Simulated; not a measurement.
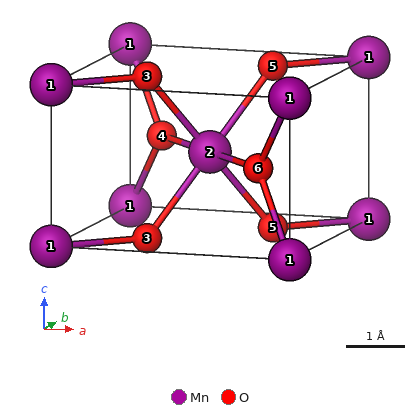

Figure 1. The structure as given in the input (ball-and-stick view of the cell of the calculation, seen slightly off an axis; atoms are numbered from 1 in the order of the input).

Geometry relaxation, with input and output: MnO₂ (part 1 of 2)

The run: geometry relaxation of MnO₂ (6 atoms in the cell). Method and program: DFT, PBE, plane-wave PAW, default files, scalar-relativistic, spin-polarised.

The structure derives from an entry of the Crystallography Open Database. It belongs to a series of runs on one base structure; here: ions relaxed at fixed cell. Figures and captions count atoms from 1; the log counts them from 0 in places.

## What the program printed
```
Warning: output.stress: scf.convergence.dr2_threshold = 1e-7 eV (the SCF's general default) is looser than the 6e-10 eV advised for a printed stress (1e-10 eV for each atom of the cell: 6). What an SCF threshold leaves in a stress goes as its square root, and in the free energy as the threshold itself, and one threshold admits the most on a small cell: of the crystals measured, under no hybrid functional and no lock of the moments, on runs that ended without the residual-converged pass, on stresses that held no estimate of that error, the worst erred by over 100 MPa in a component at 1e-7 eV an atom and by under 5 at 1e-10. Every solve of this run answers to scf.convergence.dr2_threshold, and the tensor of one is reported: a single SCF on the reported geometry and on this run's grids (its basis.xc_grid and basis.ecutrho_ratio typed), with scf.convergence.dr2_threshold at 6e-10 eV or tighter, prints it and tightens no other solve. Else set scf.convergence.dr2_threshold to 6e-10 eV or tighter. The threshold is an SCF's pass mark: one that does not reach it within its budget of iterations ends unconverged, or closes short of it on a stop that the run arms, and scf.convergence.dr2_threshold's page says what that costs each kind of run
Engine: dft, aarch64-unknown-linux-gnu
Pseudopotentials: kind: paw
Pseudopotential: Mn, paw, valence charge 15, recommended cutoff 420 eV (normal), Mn.paw
Pseudopotential: O, paw, valence charge 6, recommended cutoff 420 eV (normal), O.paw
Functional definition: PBE
  parameter kappa = 0.804
  parameter beta = 0.06672455060314922
  exchange = pbe_x(kappa = kappa, mu = beta*pi^2/3)
  correlation = pbe_c(beta = beta)
Crystal: 6 atoms, lattice volume = 55.482 Å³
Basis set: ecut = 420 eV, 1073 PW (Γ), exchange–correlation on 60×60×40 points (8 copies of the dense FFT grid, shifted against one another)
Bands: 36, of which v1, the nominal top of the filled ones, is band 27 counted from 1 (26 counted from 0)
Symmetry: 16 space group operations
Space group: P42/mnm (ITA 136), of the structure as read, at distance tolerance 3.8e-5 Å
Magnetic group: BNS 136.495 (UNI 1155), of the structure as read, at distance tolerance 3.8e-5 Å
k-points: 90 of 704
Non-local potential: Mn, projectors of the file, l = 0: 3, l = 1: 2, l = 2: 3, l = 3: 1
Non-local potential: O, projectors of the file, l = 0: 2, l = 1: 2, l = 2: 1
PAW form: soft (Blöchl's): semilocal exchange-correlation on the pseudo side does not see the compensation charge
PAW one-centre angular grid: Mn, 590 points (default); XC on 64 Gauss nodes
PAW one-centre angular grid: O, 110 points (default); XC on 64 Gauss nodes
Initial density: superposition of atomic densities (chi_scale 0.1, normalization cell, long waves kept (reshape's long-wave potential 0.00 eV rms))
Starting moments: Σ|m| = 6 μB on 2 of 6 sites
Initial wavefunctions: pseudopotential atomic-orbital guess
Functional: x = pbe(κ = 0.804, μ = 0.2195149727645171), c = pbe(β = 0.06672455060314922)
SCF iter   1: F=—  HF=-10066.894584 eV  |F-HF|=—  |Δ(HF+E_count)|=         —  Δρ=7.04e-2 (↑7.04e-2 ↓2.74e-2)  dr2=2.17e0  dr2_m=7.13e-1  M=5.994 μB ∫|m|=6.272 μB  β_m=0.30  ethr=3.10e-3  ⟨swp⟩=5.6  Hψ=22196  notcnv=0
Mixer restart at iter 1: flushing history
preconditioner: auto → Kerker (q_TF=auto, 2.716 Å⁻¹)  [metal: Δε(μ)=0.008 eV  Ē_g=10.917 eV  σ=0.050 eV  W_gap=0.04  n_scr=18 (ndim 8)  ℏωp=30.7 eV  f_vac=0.000  D(μ)=2.26/eV (n_scr^D=18)]
spin=Collinear: Kerker preconditioning applied to the charge; magnetization (m = ρ↑ − ρ↓) channel mixes plain (no charge-response kernel on spin).
SCF iter   2: F=—  HF=-10067.078258 eV  |F-HF|=—  |Δ(HF+E_count)|=   1.84e-1  Δρ=4.66e-2 (↑4.66e-2 ↓2.17e-2)  dr2=1.02e0  dr2_m=3.36e-1  M=5.996 μB ∫|m|=6.251 μB  β_m=0.58  ethr=3.10e-3  ⟨swp⟩=2.0  Hψ=9243  notcnv=0  defer=233
SCF iter   3: F=—  HF=-10067.363549 eV  |F-HF|=—  |Δ(HF+E_count)|=   2.85e-1  Δρ=1.31e-2 (↑9.33e-3 ↓1.31e-2)  dr2=2.70e-1  dr2_m=1.65e-2  M=5.995 μB ∫|m|=6.197 μB  β_m=0.63  ethr=1.90e-3  ⟨swp⟩=2.9  Hψ=12865  notcnv=0  defer=233
SCF iter   4: F=—  HF=-10067.382027 eV  |F-HF|=—  |Δ(HF+E_count)|=         —  Δρ=9.36e-3 (↑9.36e-3 ↓5.16e-3)  dr2=4.66e-2  dr2_m=1.72e-2  M=5.988 μB ∫|m|=6.136 μB  β_m=0.63  ethr=5.00e-4  ⟨swp⟩=2.4  Hψ=10760  notcnv=0  defer=259
Mixer restart at iter 4: flushing history
SCF iter   5: F=—  HF=-10067.385503 eV  |F-HF|=—  |Δ(HF+E_count)|=         —  Δρ=4.03e-3 (↑4.03e-3 ↓3.38e-3)  dr2=1.95e-2  dr2_m=3.88e-3  M=5.990 μB ∫|m|=6.124 μB  β_m=0.63  ethr=8.63e-5  ⟨swp⟩=2.8  Hψ=11459  notcnv=0  defer=259
Mixer restart at iter 5: flushing history
SCF iter   6: F=—  HF=-10067.387730 eV  |F-HF|=—  |Δ(HF+E_count)|=   2.23e-3  Δρ=2.46e-3 (↑2.46e-3 ↓1.82e-3)  dr2=8.98e-3  dr2_m=8.09e-4  M=5.990 μB ∫|m|=6.119 μB  β_m=0.82  ethr=3.60e-5  ⟨swp⟩=1.0  Hψ=6480  notcnv=0  defer=259
SCF iter   7: F=—  HF=-10067.390359 eV  |F-HF|=—  |Δ(HF+E_count)|=   2.63e-3  Δρ=9.59e-4 (↑9.59e-4 ↓5.02e-4)  dr2=7.41e-4  dr2_m=1.38e-4  M=5.991 μB ∫|m|=6.116 μB  β_m=0.89  ethr=1.66e-5  ⟨swp⟩=2.0  Hψ=10687  notcnv=0  defer=259
SCF iter   8: F=—  HF=-10067.390499 eV  |F-HF|=—  |Δ(HF+E_count)|=   1.40e-4  Δρ=4.36e-4 (↑3.36e-4 ↓4.36e-4)  dr2=2.93e-4  dr2_m=4.97e-6  M=5.991 μB ∫|m|=6.116 μB  β_m=0.88  ethr=1.37e-6  ⟨swp⟩=2.0  Hψ=12232  notcnv=0  defer=259
SCF iter   9: F=—  HF=-10067.390580 eV  |F-HF|=—  |Δ(HF+E_count)|=   8.18e-5  Δρ=1.68e-4 (↑1.53e-4 ↓1.68e-4)  dr2=4.84e-5  dr2_m=7.94e-7  M=5.991 μB ∫|m|=6.116 μB  β_m=0.94  ethr=5.43e-7  ⟨swp⟩=2.4  Hψ=9810  notcnv=0  defer=259
SCF iter  10: F=—  HF=-10067.390593 eV  |F-HF|=—  |Δ(HF+E_count)|=   1.26e-5  Δρ=3.35e-5 (↑3.34e-5 ↓3.35e-5)  dr2=4.14e-6  dr2_m=1.88e-8  M=5.991 μB ∫|m|=6.116 μB  β_m=0.97  ethr=8.96e-8  ⟨swp⟩=2.0  Hψ=10746  notcnv=0  defer=259
SCF iter  11: F=-10067.390595 eV  HF=-10067.390595 eV  |F-HF|=3.49e-9  |Δ(HF+E_count)|=   1.55e-6  Δρ=1.74e-5 (↑1.04e-5 ↓1.74e-5)  dr2=3.64e-7  dr2_m=1.52e-8  M=5.991 μB ∫|m|=6.116 μB  ethr=7.67e-9  ⟨swp⟩=6.1  Hψ=39784  notcnv=0
SCF 1 converged in 11 iterations: F = -10067.390595 eV  dr2 = 3.64e-7
  greatest PAW one-centre occupation: 1.000 electrons in one spin orbital (limit 2), on the Mn atom at site 1 (counted from 0), in its partial waves of l = 0
relax step   1: F+E_penalty+E_count = -10067.39059450 eV  Δ(F+E_penalty+E_count) = +0.000e0 eV  max|allowed force component| = 3.325e-1 eV/Å  Δτ_max = 0.0000 Å  (11 SCF iters, dr2 threshold 1.00e-5 eV, accepted)
Initial density: handed on by an earlier stage of this run
Starting moments: Σ|m| = 6 μB on 2 of 6 sites; this step starts from the density that it was given
Initial wavefunctions: those handed on with the density
iter 1 solved again at ethr=6.04e-7 eV; its pass at ethr=3.10e-3 eV (dr2=3.26e-4 eV) is discarded
SCF iter   1: F=—  HF=-10067.401102 eV  |F-HF|=—  |Δ(HF+E_count)|=         —  Δρ=1.04e-3 (↑1.04e-3 ↓5.43e-4)  dr2=3.30e-4  dr2_m=1.17e-4  M=5.992 μB ∫|m|=6.119 μB  β_m=0.65  ethr=6.04e-7  ⟨swp⟩=2.0  Hψ=18975  notcnv=0  defer=266
preconditioner: auto → none  [metal: Δε(μ)=0.121 eV  Ē_g=11.072 eV  σ=0.050 eV  W_gap=0.45  n_scr=8 (ndim 8)  ℏωp=30.7 eV  f_vac=0.021  D(μ)=0.27/eV (n_scr^D=0)]
SCF iter   2: F=—  HF=-10067.401190 eV  |F-HF|=—  |Δ(HF+E_count)|=   8.79e-5  Δρ=3.42e-4 (↑3.42e-4 ↓2.43e-4)  dr2=2.89e-5  dr2_m=1.93e-5  M=5.992 μB ∫|m|=6.120 μB  β_m=0.54  ethr=6.04e-7  ⟨swp⟩=2.0  Hψ=9511  notcnv=0  defer=266
SCF iter   3: F=—  HF=-10067.401229 eV  |F-HF|=—  |Δ(HF+E_count)|=   3.88e-5  Δρ=1.33e-4 (↑1.33e-4 ↓1.04e-4)  dr2=4.38e-6  dr2_m=3.66e-6  M=5.992 μB ∫|m|=6.119 μB  β_m=0.56  ethr=5.36e-8  ⟨swp⟩=2.1  Hψ=10050  notcnv=0  defer=266
SCF iter   4: F=—  HF=-10067.401236 eV  |F-HF|=—  |Δ(HF+E_count)|=   7.57e-6  Δρ=4.82e-5 (↑3.42e-5 ↓4.82e-5)  dr2=1.23e-6  dr2_m=4.22e-7  M=5.992 μB ∫|m|=6.119 μB  β_m=0.59  ethr=8.11e-9  ⟨swp⟩=2.1  Hψ=10765  notcnv=0  defer=266
SCF iter   5: F=-10067.401237 eV  HF=-10067.401239 eV  |F-HF|=2.26e-6  |Δ(HF+E_count)|=   2.50e-6  Δρ=5.37e-5 (↑1.83e-5 ↓5.37e-5)  dr2=2.65e-6  dr2_m=2.27e-7  M=5.992 μB ∫|m|=6.119 μB  ethr=2.28e-9  ⟨swp⟩=6.2  Hψ=41849  notcnv=0
SCF 2 converged in 5 iterations: F = -10067.401237 eV  dr2 = 2.65e-6
relax step   2: F+E_penalty+E_count = -10067.40123652 eV  Δ(F+E_penalty+E_count) = -1.064e-2 eV  max|allowed force component| = 2.084e-1 eV/Å  Δτ_max = 0.0070 Å  (5 SCF iters, dr2 threshold 6.91e-6 eV, accepted)
SCF iter   1: F=—  HF=-10067.407562 eV  |F-HF|=—  |Δ(HF+E_count)|=         —  Δρ=1.74e-3 (↑1.74e-3 ↓9.04e-4)  dr2=9.13e-4  dr2_m=3.33e-4  M=5.994 μB ∫|m|=6.124 μB  β_m=0.65  ethr=1.72e-5  ⟨swp⟩=2.8  Hψ=14524  notcnv=0  defer=266
preconditioner: auto → none  [metal: Δε(μ)=0.080 eV  Ē_g=11.086 eV  σ=0.050 eV  W_gap=0.37  n_scr=8 (ndim 8)  ℏωp=30.7 eV  f_vac=0.021  D(μ)=0.25/eV (n_scr^D=0)]
SCF iter   2: F=—  HF=-10067.407864 eV  |F-HF|=—  |Δ(HF+E_count)|=   3.02e-4  Δρ=6.04e-4 (↑6.04e-4 ↓4.25e-4)  dr2=1.22e-4  dr2_m=5.54e-5  M=5.994 μB ∫|m|=6.124 μB  β_m=0.53  ethr=1.69e-6  ⟨swp⟩=2.0  Hψ=10551  notcnv=0  defer=266
SCF iter   3: F=—  HF=-10067.407978 eV  |F-HF|=—  |Δ(HF+E_count)|=   1.14e-4  Δρ=2.91e-4 (↑2.91e-4 ↓2.09e-4)  dr2=1.52e-5  dr2_m=1.71e-5  M=5.994 μB ∫|m|=6.124 μB  β_m=0.58  ethr=2.27e-7  ⟨swp⟩=2.5  Hψ=10849  notcnv=0  defer=266
SCF iter   4: F=—  HF=-10067.408022 eV  |F-HF|=—  |Δ(HF+E_count)|=   4.35e-5  Δρ=9.75e-5 (↑5.81e-5 ↓9.75e-5)  dr2=4.65e-6  dr2_m=1.70e-6  M=5.994 μB ∫|m|=6.124 μB  β_m=0.65  ethr=2.81e-8  ⟨swp⟩=2.1  Hψ=10091  notcnv=0  defer=266
SCF iter   5: F=—  HF=-10067.408032 eV  |F-HF|=—  |Δ(HF+E_count)|=   1.06e-5  Δρ=3.50e-5 (↑3.03e-5 ↓3.50e-5)  dr2=1.72e-7  dr2_m=4.84e-7  M=5.993 μB ∫|m|=6.123 μB  β_m=0.83  ethr=8.61e-9  ⟨swp⟩=2.0  Hψ=11121  notcnv=0  defer=266
SCF iter   6: F=—  HF=-10067.408034 eV  |F-HF|=—  |Δ(HF+E_count)|=   1.96e-6  Δρ=1.97e-5 (↑1.42e-5 ↓1.97e-5)  dr2=3.54e-7  dr2_m=3.57e-8  M=5.993 μB ∫|m|=6.123 μB  β_m=0.79  ethr=3.18e-10  ⟨swp⟩=2.7  Hψ=13256  notcnv=0  defer=266
SCF iter   7: F=-10067.408034 eV  HF=-10067.408034 eV  |F-HF|=6.98e-8  |Δ(HF+E_count)|=   1.92e-7  Δρ=1.07e-5 (↑3.03e-6 ↓1.07e-5)  dr2=8.42e-8  dr2_m=1.18e-8  M=5.993 μB ∫|m|=6.123 μB  ethr=3.18e-10  ⟨swp⟩=5.9  Hψ=38531  notcnv=0
SCF 3 converged in 7 iterations: F = -10067.408034 eV  dr2 = 8.42e-8
relax step   3: F+E_penalty+E_count = -10067.40803420 eV  Δ(F+E_penalty+E_count) = -6.798e-3 eV  max|allowed force component| = 2.876e-3 eV/Å  Δτ_max = 0.0116 Å  (7 SCF iters, dr2 threshold 2.71e-6 eV, accepted)
iter 1 solved again at ethr=8.85e-12 eV; its pass at ethr=3.10e-3 eV (dr2=4.78e-9 eV) is discarded
SCF iter   1: F=—  HF=-10067.408034 eV  |F-HF|=—  |Δ(HF+E_count)|=         —  Δρ=4.32e-6 (↑3.89e-6 ↓4.32e-6)  dr2=4.78e-9  dr2_m=6.27e-9  M=5.993 μB ∫|m|=6.123 μB  β_m=0.65  ethr=8.85e-12  ⟨swp⟩=1.0  Hψ=17292  notcnv=0  defer=266
preconditioner: auto → none  [metal: Δε(μ)=0.072 eV  Ē_g=11.082 eV  σ=0.050 eV  W_gap=0.33  n_scr=8 (ndim 8)  ℏωp=30.7 eV  f_vac=0.021  D(μ)=0.25/eV (n_scr^D=0)]
SCF iter   2: F=-10067.408034 eV  HF=-10067.408034 eV  |F-HF|=5.58e-8  |Δ(HF+E_count)|=   1.75e-8  Δρ=8.00e-6 (↑3.22e-6 ↓8.00e-6)  dr2=6.25e-8  dr2_m=4.39e-9  M=5.993 μB ∫|m|=6.123 μB  ethr=8.85e-12  ⟨swp⟩=5.0  Hψ=34768  notcnv=0
SCF 4 converged in 2 iterations: F = -10067.408034 eV  dr2 = 6.25e-8
relax step   4: F+E_penalty+E_count = -10067.40803421 eV  Δ(F+E_penalty+E_count) = -1.293e-8 eV  max|allowed force component| = 2.885e-3 eV/Å  Δτ_max = 0.0000 Å  (2 SCF iters, accepted)
```

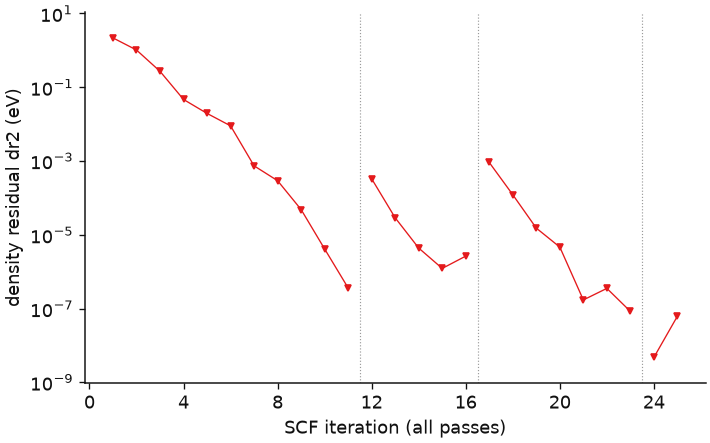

Figure 2. Convergence of the self-consistent field: density residual dr2 against the SCF iteration. The dotted lines part the SCF passes of the relaxation: geometry steps, rejected trials and re-solves on a re-selected basis. The passes take 11, 5, 7 and 2 iterations.

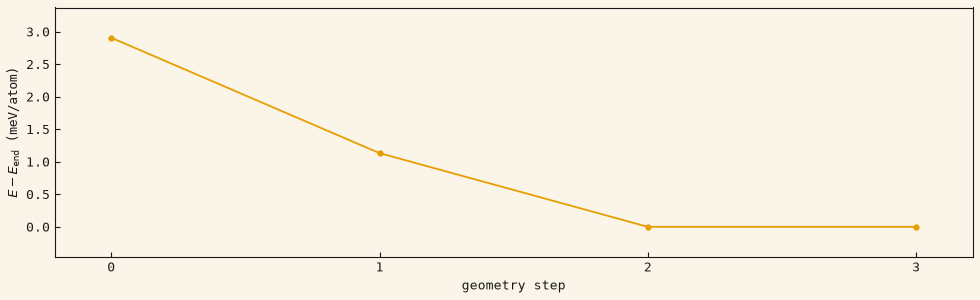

Figure 3. Progress of the relaxation, step by step (the first geometry is step 0 here and step 1 in the log).

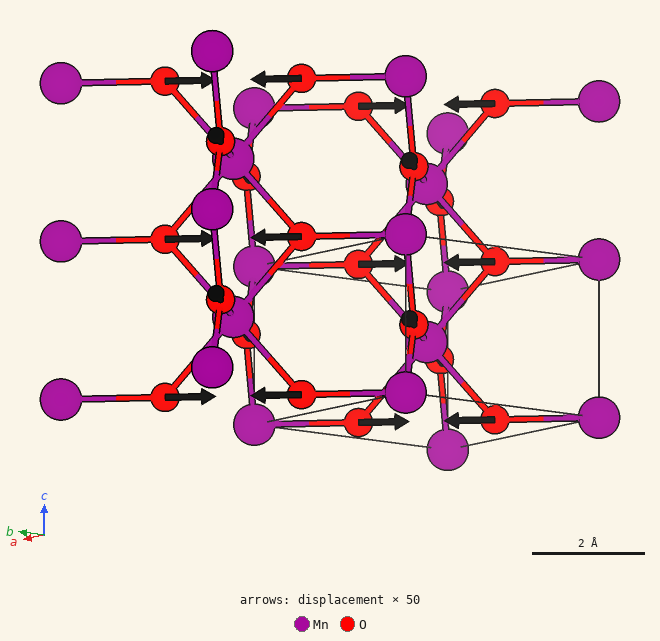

Figure 4. The starting structure with the displacements as black arrows, magnified 50 times (ball-and-stick view of the cell of the calculation, repeated 1 × 2 × 2, seen at an oblique angle). The energy falls by 2.9 meV per atom in 3 geometry steps. The largest force component goes from 0.33 to 0.0029 eV/Å. The largest moves, 0.019 Å, are those of O3, O4, O5 and O6. Mn stays in place. The cell doesn't change. Distances before and after: Mn1–O3 1.877 → 1.896 Å, Mn1–O4 1.891 → 1.879 Å. The space group stays P4_2/mnm (No. 136). (Atoms are counted from 1 in the order of the input.)

```
NSCF: frozen V_eff on 90 k-points
the band table was solved once a step of the walk had ended and its energy, with any forces and stress, was formed, with the checks that follow a solve (30632 applications of the Hamiltonian). They found nothing against the state; the energy, forces and stress were not computed again (output.eigenvalues in the input reference)
WARN: an SCF from antiferromagnetic starting moments (-3.00, 3.00, 0.00, 0.00, 0.00, 0.00 Bohr magnetons, atom by atom) was not made, by what the run has read of turns of its moments that order reads lower: the deck asks for what bars it, or types moments that do (magnetization.spin_polarized, in the input reference, names some of the keys), or the run goes by scf.lower_state_search: light, the default, which as a rule tries one only behind a close that has lost an order of both signs, or on which an open d or half-filled 4f shell of a PAW file has lost a moment that was set nearer to Hund's than to what is left; or, under a Hubbard U, one that names an f shell that the input leaves bare beside given moments, or a larger moment for a shell of low spin that is given one. standard, with a start from the atoms, tries one behind each close (in a relaxation, ahead of its steps or at their end). To set out from that order, type those moments (crystal.atoms[].spin; where shells were raised to Hund's moment, beside crystal.symmetry.detect: false) under scf.lower_state_search: light. The bands of the close that named these starting moments, or of the one ahead of a search that led to it (under cold or Methfessel-Paxton smearing those of the Gaussian ahead of it) read a cost of -406.76 meV for the turn to them, carried on from a small turn (-406.76 by the pairs of d shells alone)
SCF converged after 2 iterations
Magnetization: 5.9934 μB (29.9967 up, 24.0033 down)
Absolute magnetization: 6.1397 μB (∫|ρ↑−ρ↓|, with the PAW one-centre terms)
Spin contamination: 0.0520 ħ² per cell (⟨S²⟩ above its minimum at these occupations)
Per-site moments (μB) at R_I (Å): [(2.371550008441035, 0.775064180704026), (2.371550008441035, 0.7750641807040259), (0.104683279069439, 0.7750641807040259), (0.10468327906943894, 0.775064180704026), (0.10468327906943871, 0.775064180704026), (0.10468327906943911, 0.775064180704026)]
Free energy (F): -10067.408034 eV
Harris-Foulkes:  -10067.408034 eV  (|F-HF|=5.58e-8)
Internal energy: -10067.405133 eV  (E = F + TS)
E sigma→0 (E₀):  -10067.406584 eV
Entropy (-TS):   -0.002901 eV (-0.483 meV/atom)
Fermi energy:    11.054212 eV
--- Per-component energies (eV) ---
  E_band       = -581.142913
  E_kinetic    = 1300.599064
  E_local      = -5457.837493  (includes V_loc(G=0)·N_el)
  E_nonlocal   = 666.017816
  E_hartree    = 2147.559570
  E_xc         = -521.359852
  E_vxc        = -666.290717  (∫ρ·V_xc dr)
  E_paw        = -3221.319197  (= ΣΔE_a)
  E_vpaw       = -718.745314  (= ΣTr[D̂ρ^β])
  E_aug_tail   = 0.009827  (compensation charges beyond the density's cutoff)
  E_ewald      = -4981.074869
  E_smearing   = -0.002901  (= −TS)
  E_closure    = -0.000000  (closes the sum)
  Σ components = -10067.408034   (vs F -10067.408034, Δ=0.00e0)
```

The run behind this (6 atoms in its input) took 75 s on one thread of Arm Neoverse V2, with a peak memory of 0.59 GiB. Launch command: `dft run input.yaml --threads 1 --pin off --max-ram 3072MiB --backend cpu --events-out ev --progress --plain --runs-dir out`. The host was shared, so the time is rough. The program was a development build.
